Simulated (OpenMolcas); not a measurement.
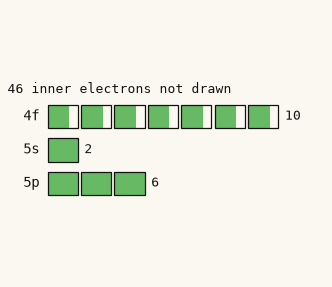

The outer shells of the leading configuration of the lowest level: a box for each of the 2l + 1 orbitals, shaded by the share of the shell that is filled, with the electron count at the right.

# Ho³⁺: multiconfigurational calculation (part 1 of 2)

Ho³⁺. Computed at this level: state-averaged CASSCF, active space 10 electrons in the shell 4f, basis ANO-RCC-VTZP, DKH2 scalar Hamiltonian, spin-orbit coupling by RASSI with atomic mean-field integrals (OpenMolcas).

## The input
```
&GATEWAY
Coord
1

Ho 0.0 0.0 0.0
Basis=ANO-RCC-VTZP
Group=XYZ
NoMove
AngMom=0.0 0.0 0.0
AMFI
&SEWARD
&RASSCF
FileOrb=start.orb
Symmetry=1
Spin=5
nActEl=10 0 0
Inactive=15 12
Ras2=0 7
CIRoot=35 35 1
SDav=35
CIMx=300
Iter=120 100
PrWF=0.3
OrbListing=Nothing
MaxOrb=0
Atom
>>> COPY $Project.JobIph JOB001
&RASSCF
FileOrb=start.orb
Symmetry=1
Spin=3
nActEl=10 0 0
Inactive=15 12
Ras2=0 7
CIRoot=210 210 1
SDav=210
CIMx=300
Iter=120 100
PrWF=0.3
OrbListing=Nothing
MaxOrb=0
Atom
>>> COPY $Project.JobIph JOB002
&RASSCF
FileOrb=start.orb
Symmetry=1
Spin=1
nActEl=10 0 0
Inactive=15 12
Ras2=0 7
CIRoot=196 196 1
SDav=196
CIMx=300
Iter=120 100
PrWF=0.3
OrbListing=Nothing
MaxOrb=0
Atom
>>> COPY $Project.JobIph JOB003
&RASSI
NrOfJobIphs=3 35 159 105
1 2 3 4 5 6 7 8 9 10 11 12 13 14 15 16 17 18 19 20 21 22 23 24 25 26 27
28 29 30 31 32 33 34 35
1 2 3 4 5 6 7 8 9 10 11 12 13 14 15 16 17 18 19 20 21 22 23 24 25 26 27
28 29 30 31 32 33 34 35 36 37 38 39 40 41 42 43 44 45 46 47 48 49 50 51
52 53 54 55 56 57 58 59 60 61 62 63 64 65 66 67 68 69 70 71 72 73 74 75
76 77 78 79 80 81 82 83 84 85 86 87 88 89 90 91 92 93 94 95 96 97 98 99
100 101 102 103 104 105 106 107 108 109 110 111 112 113 114 115 116 117
118 119 120 121 122 123 124 125 126 127 128 129 130 131 132 133 134 135
136 137 138 139 140 141 142 143 144 145 146 147 148 149 150 151 152 153
154 155 156 157 158 159
1 2 3 4 5 6 7 8 9 10 11 12 13 14 15 16 17 18 19 20 21 22 23 24 25 26 27
28 29 30 31 32 33 34 35 36 37 38 39 40 41 42 43 44 45 46 47 48 49 50 51
52 53 54 55 56 57 58 59 60 61 62 63 64 65 66 67 68 69 70 71 72 73 74 75
76 77 78 79 80 81 82 83 84 85 86 87 88 89 90 91 92 93 94 95 96 97 98 99
100 101 102 103 104 105
IphNames
JOB001
JOB002
JOB003
EJob
SpinOrbit
DIPRint=1.0
SOCoupling=1000.0
Subsets=2
Property=9
'ANGMOM' 1 'ANGMOM' 2 'ANGMOM' 3 'MLTPL  1' 1 'MLTPL  1' 2 'MLTPL  1' 3
'AMFI' 1 'AMFI' 2 'AMFI' 3
SOProperty=3
'ANGMOM' 1 'ANGMOM' 2 'ANGMOM' 3
```

The file start.orb holds starting orbitals from an earlier step. A driver script formed the levels outside the program, from RASSI's spin-orbit matrix and the active-space energies, averaged over the components of each term or state.

## Log (extracts)
```
--- SEWARD ---
Basis set label: HO.ANO-RCC...8S7P5D3F2G1H.

      Electronic valence basis set:
      ------------------
      Associated Effective Charge  67.000000 au
      Associated Actual Charge     67.000000 au
      Nuclear Model: Point charge

      Shell  nPrim  nBasis  Cartesian Spherical Contaminant
         s      25       8        X
         p      22       7        X
         d      15       5                 X
         f      11       3                 X
         g       4       2                 X
         h       2       1                 X
                  Relativistic Douglas-Kroll-Hess integrals:
                    - DKH order of Hamiltonian: 2
                    - DKH order of Properties : 0
                  Atomic mean-field integrals
--- RASSCF ---
Wave function specifications:
      -----------------------------

      Number of closed shell electrons          54
      Number of electrons in active shells      10
      Max number of holes in RAS1 space          0
      Max nr of electrons in RAS3 space          0
      Number of inactive orbitals               27
      Number of active orbitals                  7
      Number of secondary orbitals              70
      Spin quantum number                      2.0
      State symmetry                             1
Orbital specifications:
      -----------------------

      Symmetry species                           1   2
                                                ag  au
      Frozen orbitals                            0   0
      Inactive orbitals                         15  12
      Active orbitals                            0   7
      RAS1 orbitals                              0   0
      RAS2 orbitals                              0   7
      RAS3 orbitals                              0   0
      Secondary orbitals                        36  34
      Deleted orbitals                           0   0
      Number of basis functions                 51  53
      Number of CSFs                            35
      Number of root(s) required                35
      Iter CI   SX   CI       RASSCF       Energy    max ROT     max BLB   max BLB  Level Ln srch  Step   QN
          iter iter root      energy       change     param      element    value   shift minimum  type update
 Nr of preliminary CI iterations:   1
      Total energies have been shifted. Add               -12000.00 au
        1   1   10    0  -603.33892742    0.00E+00   7.43E-02   19  35 2  3.15E-01*  0.00   0.00    SX    NO
        2   1   10    0  -603.37786996   -3.89E-02*  7.52E-02   15  31 2 -3.06E-01*  0.00   0.00    SX    NO
        3   1    9    0  -603.35034230    2.75E-02*  7.67E-02   19  35 2  3.61E-01*  0.00   0.00    SX    NO
        4   1   10    0  -603.35100613   -6.64E-04* -8.06E-02   15  31 2 -3.38E-01*  0.00   0.00    SX    NO
        5   1    9    0  -603.32325963    2.77E-02* -4.32E-02   17  33 2  3.95E-01*  0.00   0.48    SX   YES
        6   1    9    0  -603.49105015   -1.68E-01*  2.76E-03   15  38 2  2.41E-02*  0.00   0.95    QN   YES
        7   1    8    0  -603.49182819   -7.78E-04* -7.30E-04   19  35 2  2.68E-03*  0.00   1.02    QN   YES
        8   1    8    0  -603.49184520   -1.70E-05* -8.90E-05   15  18 1 -5.58E-04*  0.00   0.99    QN   YES
        9   1    7    0  -603.49184565   -4.52E-07*  1.04E-05    9  18 1  9.14E-05   0.00   0.92    QN   YES
       10   1    4    0  -603.49184566   -6.55E-09   6.75E-07    9  18 1  5.17E-06   0.00   1.02    QN   YES
      Convergence after 10 iterations
       11   1    4    0  -603.49184566   -1.64E-11   6.75E-07   15  16 1 -2.90E-07   0.00   1.02    QN   YES
      Natural orbitals and occupation numbers for root  1
      sym 2:   1.230367   1.027390   1.838679   1.175399   1.758754   1.157735   1.811676
      Natural orbitals and occupation numbers for root  2
      sym 2:   1.827810   1.271363   1.742173   1.099815   1.720770   1.077113   1.260955
      Natural orbitals and occupation numbers for root  3
      sym 2:   1.765127   1.197512   1.821535   1.077135   1.165265   1.863270   1.110156
::    RASSCF root number  1 Total energy: -12603.57339157
::    RASSCF root number  2 Total energy: -12603.57339157
::    RASSCF root number  3 Total energy: -12603.57339157
::    RASSCF root number  4 Total energy: -12603.57339157
::    RASSCF root number  5 Total energy: -12603.57339157
::    RASSCF root number  6 Total energy: -12603.57339157
::    RASSCF root number  7 Total energy: -12603.57339157
::    RASSCF root number  8 Total energy: -12603.57339157
::    RASSCF root number  9 Total energy: -12603.57339157
::    RASSCF root number 10 Total energy: -12603.57339157
::    RASSCF root number 11 Total energy: -12603.57339157
::    RASSCF root number 12 Total energy: -12603.57339157
::    RASSCF root number 13 Total energy: -12603.57339157
::    RASSCF root number 14 Total energy: -12603.49184566
::    RASSCF root number 15 Total energy: -12603.49184566
::    RASSCF root number 16 Total energy: -12603.49184566
::    RASSCF root number 17 Total energy: -12603.49184566
::    RASSCF root number 18 Total energy: -12603.49184566
::    RASSCF root number 19 Total energy: -12603.49184566
::    RASSCF root number 20 Total energy: -12603.49184566
::    RASSCF root number 21 Total energy: -12603.49184566
::    RASSCF root number 22 Total energy: -12603.44524800
::    RASSCF root number 23 Total energy: -12603.44524800
::    RASSCF root number 24 Total energy: -12603.44524800
::    RASSCF root number 25 Total energy: -12603.44524800
::    RASSCF root number 26 Total energy: -12603.44524800
::    RASSCF root number 27 Total energy: -12603.44524800
::    RASSCF root number 28 Total energy: -12603.44524800
::    RASSCF root number 29 Total energy: -12603.44524800
::    RASSCF root number 30 Total energy: -12603.44524800
--- RASSCF ---
Wave function specifications:
      -----------------------------

      Number of closed shell electrons          54
      Number of electrons in active shells      10
      Max number of holes in RAS1 space          0
      Max nr of electrons in RAS3 space          0
      Number of inactive orbitals               27
      Number of active orbitals                  7
      Number of secondary orbitals              70
      Spin quantum number                      1.0
      State symmetry                             1
Orbital specifications:
      -----------------------

      Symmetry species                           1   2
                                                ag  au
      Frozen orbitals                            0   0
      Inactive orbitals                         15  12
      Active orbitals                            0   7
      RAS1 orbitals                              0   0
      RAS2 orbitals                              0   7
      RAS3 orbitals                              0   0
      Secondary orbitals                        36  34
      Deleted orbitals                           0   0
      Number of basis functions                 51  53
      Number of CSFs                           210
      Number of root(s) required               210
      Iter CI   SX   CI       RASSCF       Energy    max ROT     max BLB   max BLB  Level Ln srch  Step   QN
          iter iter root      energy       change     param      element    value   shift minimum  type update
 Nr of preliminary CI iterations:   1
      Total energies have been shifted. Add               -12000.00 au
        1   1    4    0  -603.32748253    0.00E+00   4.47E-03   15  31 2 -1.46E-02*  0.00   0.00    SX    NO
        2   1    9    0  -603.32760824   -1.26E-04* -3.04E-03   15  31 2  1.18E-02*  0.00   0.00    SX    NO
        3   1    9    0  -603.32753042    7.78E-05*  3.97E-03   15  31 2 -1.53E-02*  0.00   0.00    SX    NO
        4   1    9    0  -603.32740544    1.25E-04* -4.74E-03   15  31 2  1.85E-02*  0.00   0.00    SX    NO
        5   1    9    0  -603.32722796    1.77E-04*  3.94E-03   15  31 2 -2.22E-02*  0.00   0.45    SX   YES
        6   1    9    0  -603.32764340   -4.15E-04* -1.32E-03   15  31 2  1.15E-02*  0.00   0.66    QN   YES
        7   1    7    0  -603.32779359   -1.50E-04* -2.33E-05   15  31 2  1.53E-04*  0.00   1.01    QN   YES
        8   1    4    0  -603.32779362   -2.71E-08*  1.00E-06   12  23 2  6.33E-06   0.00   1.00    QN   YES
        9   1    3    0  -603.32779362   -6.00E-11   1.54E-07   15  18 1 -9.81E-07   0.00   1.06    QN   YES
      Convergence after  9 iterations
       10   1    3    0  -603.32779362    7.28E-12   1.54E-07   15  18 1  1.55E-07   0.00   1.06    QN   YES
      Natural orbitals and occupation numbers for root  1
      sym 2:   1.441914   1.454386   1.403621   1.467608   1.422068   1.411797   1.398606
      Natural orbitals and occupation numbers for root  2
      sym 2:   1.398336   1.418778   1.404906   1.440582   1.431409   1.448514   1.457475
      Natural orbitals and occupation numbers for root  3
      sym 2:   1.399065   1.469884   1.403877   1.439311   1.447584   1.409750   1.430530
::    RASSCF root number  1 Total energy: -12603.47592979
::    RASSCF root number  2 Total energy: -12603.47592979
::    RASSCF root number  3 Total energy: -12603.47592979
::    RASSCF root number  4 Total energy: -12603.47592979
::    RASSCF root number  5 Total energy: -12603.47592979
::    RASSCF root number  6 Total energy: -12603.47592979
::    RASSCF root number  7 Total energy: -12603.47592979
::    RASSCF root number  8 Total energy: -12603.47592979
::    RASSCF root number  9 Total energy: -12603.47592979
::    RASSCF root number 10 Total energy: -12603.47592979
::    RASSCF root number 11 Total energy: -12603.47592979
::    RASSCF root number 12 Total energy: -12603.47592979
::    RASSCF root number 13 Total energy: -12603.47592979
::    RASSCF root number 14 Total energy: -12603.47592979
::    RASSCF root number 15 Total energy: -12603.47592979
::    RASSCF root number 16 Total energy: -12603.44892578
::    RASSCF root number 17 Total energy: -12603.44892578
::    RASSCF root number 18 Total energy: -12603.44892578
::    RASSCF root number 19 Total energy: -12603.44892578
::    RASSCF root number 20 Total energy: -12603.44892578
::    RASSCF root number 21 Total energy: -12603.44892578
::    RASSCF root number 22 Total energy: -12603.44892578
::    RASSCF root number 23 Total energy: -12603.44892578
::    RASSCF root number 24 Total energy: -12603.44892578
::    RASSCF root number 25 Total energy: -12603.44892578
::    RASSCF root number 26 Total energy: -12603.44892578
::    RASSCF root number 27 Total energy: -12603.43869747
::    RASSCF root number 28 Total energy: -12603.43869747
::    RASSCF root number 29 Total energy: -12603.43869747
::    RASSCF root number 30 Total energy: -12603.43869747
--- RASSCF ---
Wave function specifications:
      -----------------------------

      Number of closed shell electrons          54
      Number of electrons in active shells      10
      Max number of holes in RAS1 space          0
      Max nr of electrons in RAS3 space          0
      Number of inactive orbitals               27
      Number of active orbitals                  7
      Number of secondary orbitals              70
      Spin quantum number                      0.0
      State symmetry                             1
Orbital specifications:
      -----------------------

      Symmetry species                           1   2
                                                ag  au
      Frozen orbitals                            0   0
      Inactive orbitals                         15  12
      Active orbitals                            0   7
      RAS1 orbitals                              0   0
      RAS2 orbitals                              0   7
      RAS3 orbitals                              0   0
      Secondary orbitals                        36  34
      Deleted orbitals                           0   0
      Number of basis functions                 51  53
      Number of CSFs                           196
      Number of root(s) required               196
      Iter CI   SX   CI       RASSCF       Energy    max ROT     max BLB   max BLB  Level Ln srch  Step   QN
          iter iter root      energy       change     param      element    value   shift minimum  type update
 Nr of preliminary CI iterations:   1
      Total energies have been shifted. Add               -12000.00 au
        1   1    4    0  -603.24592360    0.00E+00  -2.23E-03   15  31 2 -7.28E-03*  0.00   0.00    SX    NO
        2   1    8    0  -603.24595520   -3.16E-05* -1.52E-03   15  31 2  5.91E-03*  0.00   0.00    SX    NO
        3   1    8    0  -603.24593508    2.01E-05* -2.00E-03   15  31 2 -7.70E-03*  0.00   0.00    SX    NO
        4   1    9    0  -603.24590304    3.20E-05* -2.39E-03   15  31 2  9.30E-03*  0.00   0.00    SX    NO
        5   1    9    0  -603.24585646    4.66E-05*  2.01E-03   15  31 2 -1.13E-02*  0.00   0.45    SX   YES
        6   1    8    0  -603.24596049   -1.04E-04* -6.96E-04   15  31 2  6.02E-03*  0.00   0.65    QN   YES
        7   1    6    0  -603.24600193   -4.14E-05* -6.30E-06   15  31 2  4.21E-05   0.00   1.01    QN   YES
        8   1    3    0  -603.24600194   -2.04E-09  -2.57E-07   12  23 2  1.65E-06   0.00   1.00    QN   YES
      Convergence after  8 iterations
        9   1    3    0  -603.24600194   -3.64E-12  -2.57E-07    9  18 1  2.43E-07   0.00   1.00    QN   YES
      Natural orbitals and occupation numbers for root  1
      sym 2:   1.178250   1.766480   1.494783   1.279030   1.239671   1.663416   1.378371
      Natural orbitals and occupation numbers for root  2
      sym 2:   1.669256   1.210168   1.205069   1.545815   1.639364   1.313260   1.417067
      Natural orbitals and occupation numbers for root  3
      sym 2:   1.378568   1.187625   1.155032   1.530886   1.276949   1.758471   1.712470
::    RASSCF root number  1 Total energy: -12603.41647960
::    RASSCF root number  2 Total energy: -12603.41647960
::    RASSCF root number  3 Total energy: -12603.41647960
::    RASSCF root number  4 Total energy: -12603.41647960
::    RASSCF root number  5 Total energy: -12603.41647960
::    RASSCF root number  6 Total energy: -12603.41647960
::    RASSCF root number  7 Total energy: -12603.41647960
::    RASSCF root number  8 Total energy: -12603.41647960
::    RASSCF root number  9 Total energy: -12603.41647960
::    RASSCF root number 10 Total energy: -12603.41647960
::    RASSCF root number 11 Total energy: -12603.41647960
::    RASSCF root number 12 Total energy: -12603.41647960
::    RASSCF root number 13 Total energy: -12603.41647960
::    RASSCF root number 14 Total energy: -12603.41647960
::    RASSCF root number 15 Total energy: -12603.41647960
::    RASSCF root number 16 Total energy: -12603.41647960
::    RASSCF root number 17 Total energy: -12603.41647960
::    RASSCF root number 18 Total energy: -12603.39885266
::    RASSCF root number 19 Total energy: -12603.39885266
::    RASSCF root number 20 Total energy: -12603.39885266
::    RASSCF root number 21 Total energy: -12603.39885266
::    RASSCF root number 22 Total energy: -12603.39885266
::    RASSCF root number 23 Total energy: -12603.38528308
::    RASSCF root number 24 Total energy: -12603.38528308
::    RASSCF root number 25 Total energy: -12603.38528308
::    RASSCF root number 26 Total energy: -12603.38528308
::    RASSCF root number 27 Total energy: -12603.38528308
::    RASSCF root number 28 Total energy: -12603.38528308
::    RASSCF root number 29 Total energy: -12603.38528308
::    RASSCF root number 30 Total energy: -12603.38528308
```

(Continued in part 2.) Outcome of the run: converged.

The OpenMolcas run behind this needed 2.2 min of wall time on one thread (processor not recorded).
